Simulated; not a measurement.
# Unstable phonons of LaZn

LaZn (space group Pm3̄m, No. 221), a = 3.688 Å. The phonons were computed with PBEsol by linear response on a 4 × 4 × 4 mesh of wavevectors, at the computed lattice constants.

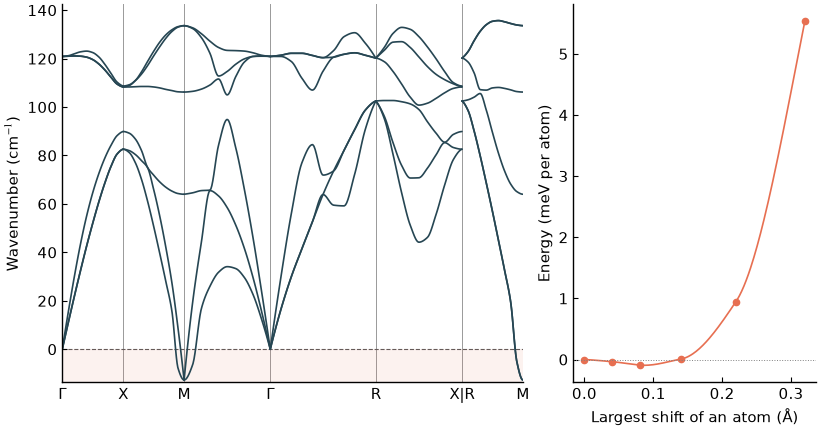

Imaginary frequencies are drawn below zero, as usual. Two branches dip below zero; the softest mode has 12.7i cm⁻¹, at M. A static lattice of this kind isn't a minimum of the energy with PBEsol: displacing the atoms along the softest mode lowers it. The right-hand panel shows the energy as the atoms are moved along this pattern in the fixed cell: it falls to −0.09 meV per atom at a shift of about 0.08 Å and then rises again, one side of a double well. So small an imaginary frequency can change sign with the volume or the settings.

Measured cost: 7.9 min on 4 threads of Arm Neoverse V1, shared host (DFPT phonons, PBEsol, LaZn, 2 atoms, k-mesh 12×12×12, cutoff 420 eV, q-mesh 4×4×4).
